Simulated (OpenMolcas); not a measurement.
**Ce³⁺ among point charges: CASSCF levels and susceptibility**

Aim: the splitting of the states of Ce³⁺ in the field of 8 point charges, its lowest levels with spin-orbit coupling and its magnetic susceptibility.

The numbers are computed with OpenMolcas 26.06 (state-averaged CASSCF, spin-orbit coupling by RASSI with atomic mean-field integrals), except any that are marked as measured or tabulated.

1 further run of the same task is left out (it didn't finish).

## (1) What is computed

| Quantity | Value |
| --- | --- |
| Species | Ce³⁺ (cerium, Z = 58, 55 electrons) |
| Basis | ANO-RCC-VTZP [8s7p5d3f2g1h], 104 functions |
| Scalar Hamiltonian | DKH2, point nucleus |
| Inactive shells | 1s 2s 2p 3s 3p 3d 4s 4p 4d 5s 5p |
| Active space | 1 electron in 7 orbitals (4f) |
| Some configurations of this space | 4f |
| Orbitals | optimised for the highest spin of each parity, averaged over all roots |

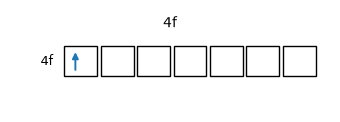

Occupation of the outer shells (arrows by Hund's rule).

The ion sits among 8 point charges of -1.5 e arranged as a cube (Oh), 2.54 Å from the ion. The active orbitals were held to one l.

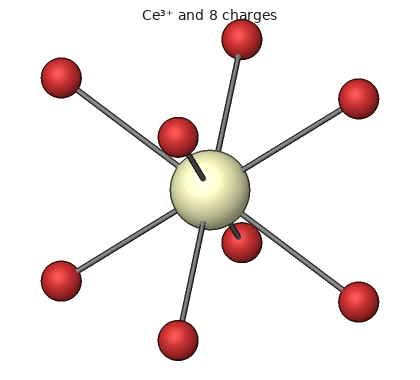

The ion and the point charges (red).

The work runs as a chain of OpenMolcas steps in one folder; each step below is one input file. Labels, J, g values, rates, χT and fits are worked out afterwards by a script from the matrices that RASSI stores. The input lists half of the charges; inversion (Group=XYZ) makes the rest.

## (2) GATEWAY and SEWARD: basis and integrals

a.inp

```
&GATEWAY
Coord
1

Ce 0.0 0.0 0.0
Basis=ANO-RCC-VTZP
Group=XYZ
NoMove
AngMom=0.0 0.0 0.0
AMFI
XField
4 Angstrom 0
1.466470 1.466470 1.466470 -1.500000
1.466470 1.466470 -1.466470 -1.500000
1.466470 -1.466470 1.466470 -1.500000
1.466470 -1.466470 -1.466470 -1.500000
&SEWARD
```

The run is started by

```bash
OMP_NUM_THREADS=1 MOLCAS_MEM=2252 MOLCAS_PROJECT=a pymolcas a.inp > a.log
```

Standard output:

```text
Basis set label: CE.ANO-RCC...8S7P5D3F2G1H.

      Electronic valence basis set:
      ------------------
      Associated Effective Charge  58.000000 au
      Associated Actual Charge     58.000000 au
      Nuclear Model: Point charge

      Shell  nPrim  nBasis  Cartesian Spherical Contaminant
         s      25       8        X
         p      22       7        X
         d      15       5                 X
         f      11       3                 X
         g       4       2                 X
         h       2       1                 X
                  Relativistic Douglas-Kroll-Hess integrals:
                    - DKH order of Hamiltonian: 2
                    - DKH order of Properties : 0
                  Atomic mean-field integrals
```

## (3) CASSCF: doublets of odd parity, 7 roots

a.inp

```
&RASSCF
FileOrb=start.orb
Symmetry=2
Spin=2
nActEl=1 0 0
Inactive=15 12
Ras2=0 7
CIRoot=7 7 1
SDav=7
CIMx=300
Iter=120 100
PrWF=0.3
OrbListing=Nothing
MaxOrb=0
SupSym
0
1
21 13 14 15 16 17 18 19 29 30 31 32 33 34 35 36 37 38 39 40 41 42
>>> COPY $Project.JobIph JOB001
```

start.orb holds the contracted functions of the basis, ordered by shell, or the orbitals of the step before.

Standard output, shortened:

```text
[...]
      Number of active orbitals                  7
[...]
      Spin quantum number                      0.5
[...]
      Active orbitals                            0   7
[...]
      Number of CSFs                             7
      Number of root(s) required                 7
[...]
      Convergence after 13 iterations
[...]
      Natural orbitals and occupation numbers for root  1
      sym 2:   1.000000   0.000000   0.000000   0.000000   0.000000  -0.000000   0.000000
      Natural orbitals and occupation numbers for root  2
      sym 2:   0.000000   0.000000   0.000000   1.000000   0.000000   0.000000  -0.000000
      Natural orbitals and occupation numbers for root  3
      sym 2:   0.000000   0.000000   0.000000   0.000000   1.000000   0.000000   0.000000
::    RASSCF root number  1 Total energy:  -8859.55124368
::    RASSCF root number  2 Total energy:  -8859.55124368
::    RASSCF root number  3 Total energy:  -8859.55124368
::    RASSCF root number  4 Total energy:  -8859.55026121
::    RASSCF root number  5 Total energy:  -8859.55026121
::    RASSCF root number  6 Total energy:  -8859.55026121
::    RASSCF root number  7 Total energy:  -8859.54726600
```

## (4) RASSI: spin-orbit coupling between the states

a.inp

```
&RASSI
NrOfJobIphs=1 7
1 2 3 4 5 6 7
IphNames
JOB001
EJob
SpinOrbit
DIPRint=1.0
SOCoupling=1000.0
Subsets=2
Property=9
'ANGMOM' 1 'ANGMOM' 2 'ANGMOM' 3 'MLTPL  1' 1 'MLTPL  1' 2 'MLTPL  1' 3
'AMFI' 1 'AMFI' 2 'AMFI' 3
SOProperty=3
'ANGMOM' 1 'ANGMOM' 2 'ANGMOM' 3
```

Standard output, shortened:

```text
SPIN-FREE ENERGIES:
  (Shifted by EMIN (a.u.) =      -8859.5512436797)
 SF State       Relative EMIN(au)   Rel lowest level(eV)    D:o, cm**(-1)      L_eff
     1             0.0000000000        0.0000000000              0.0000         3.0
     2             0.0000000000        0.0000000000              0.0000         3.0
     3             0.0000000000        0.0000000000              0.0000         3.0
     4             0.0009824670        0.0267342886            215.6266         3.0
     5             0.0009824670        0.0267342886            215.6266         3.0
     6             0.0009824670        0.0267342886            215.6266         3.0
     7             0.0039776773        0.1082381124            872.9993         3.0
     Dipole printing threshold changed to   1.00000000E+00
Eigenvalues of complex Hamiltonian:
   -----------------------------------
  (Shifted by EMIN (a.u.) =      -8859.5512436797)
 SO State       Relative EMIN(au)   Rel lowest level(eV)    D:o, cm**(-1)     J-value
     1            -0.0059505649        0.0000000002              0.0000         1.6
     2            -0.0059505649        0.0000000002              0.0000         1.6
     3            -0.0059505649        0.0000000000              0.0000         2.3
     4            -0.0059505649        0.0000000000              0.0000         2.2
     5            -0.0042293864        0.0468356535            377.7550         2.0
     6            -0.0042293864        0.0468356535            377.7550         2.0
     7             0.0047084363        0.2900461989           2339.3804         2.8
     8             0.0047084363        0.2900461989           2339.3804         2.8
     9             0.0053649424        0.3079106394           2483.4668         3.0
    10             0.0053649424        0.3079106392           2483.4668         2.6
    11             0.0053649424        0.3079106394           2483.4668         3.0
[...]
```

Time for these steps: 3.7 s (1 thread, shared host).

Spin-free states, with their symmetry labels:

| state | degeneracy | E (cm-1) | free-ion L (%) |
| --- | --- | --- | --- |
| 2T1 | 3 | 0 | F (100) |
| 2T2 | 3 | 216 | F (100) |
| 2A2 | 1 | 873 | F (100) |

With spin-orbit coupling:

| E (cm-1) | Degeneracy | Label | 2S+1 | J | abs mJ (%) | g |
| --- | --- | --- | --- | --- | --- | --- |
| 0.0 | 4 | Γ8 | 2 | 2.50 | 1/2 (50) |  |
| 377.8 | 2 | Γ7 | 2 | 2.52 | 3/2 (82) | 1.52 1.52 1.52 |
| 2339 | 2 | Γ6 | 2 | 3.50 | 1/2 (58) | 2.67 2.67 2.67 |
| 2483 | 4 | Γ8 | 2 | 3.50 | 3/2 (37) |  |
| 2978 | 2 | Γ7 | 2 | 3.49 | 5/2 (74) | 3.52 3.52 3.52 |

Principal g values are given for doublets only; a zero marks a field direction without first-order Zeeman splitting.

Powder χT (cm³ K/mol): 0.49 at 2 K, 0.49 at 5 K, 0.49 at 10 K, 0.51 at 20 K, 0.54 at 50 K, 0.60 at 100 K, 0.65 at 150 K, 0.69 at 200 K, 0.71 at 250 K, 0.74 at 300 K.

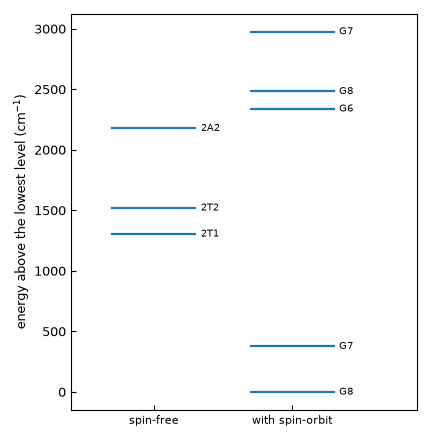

The states in the field without (left) and with (right) spin-orbit coupling.

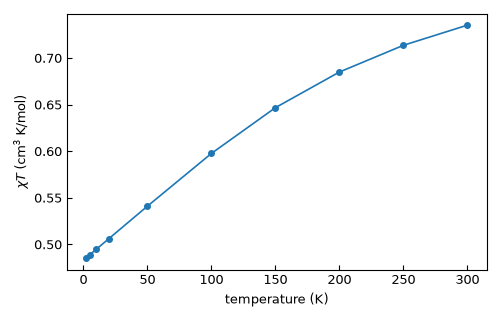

χT against temperature.

Stevens parameters of the J = 5/2 multiplet, 378 cm⁻¹ wide (cm⁻¹): B40 = -1.045e+00, B44 = -5.276e+00.

Orbitals of the lowest block (energies include the constant potential of the surroundings):

| shell | space | energy (hartree) | mean occupation | ⟨r²⟩ (bohr²) |
| --- | --- | --- | --- | --- |
| 1s | inactive | -1490.5518 | 2.000 | 0.000786 |
| 2s | inactive | -241.4068 | 2.000 | 0.0130 |
| 2p | inactive | -216.1368 | 6.000 | 0.0104 |
| 3s | inactive | -52.4192 | 2.000 | 0.0879 |
| 3p | inactive | -44.1545 | 6.000 | 0.0879 |
| 3d | inactive | -32.2618 | 10.000 | 0.0753 |
| 4s | inactive | -10.0342 | 2.000 | 0.457 |
| 4p | inactive | -7.2229 | 6.000 | 0.515 |
| 4d | inactive | -3.0187 | 10.000 | 0.642 |
| 4f | RAS2 |  | 1.000 | 1.31 |
| 5s | inactive | -0.2129 | 2.000 | 2.61 |
| 5p | inactive | 0.5980 | 6.000 | 3.36 |

## (5) Summary of results

| quantity | value |
| --- | --- |
| method | CASSCF |
| spin-free ground state | 2T1, 3-fold in its orbital part |
| first state of the same spin within the active space | 2T2 at 216 cm⁻¹ |
| lowest level | 4-fold Γ8 |
| next level | 377.8 cm⁻¹ |
| χT at 300 K | 0.74 cm³ K/mol |
| effective moment at 300 K | 2.43 μB |

The spin-free ground state (2T1) comes to 100 % from free-ion F terms and keeps the highest spin of the shell. This is an electrostatic model: the charges have no orbitals.

The OpenMolcas run behind this took 3.7 s (wall time) on one thread (processor not recorded).
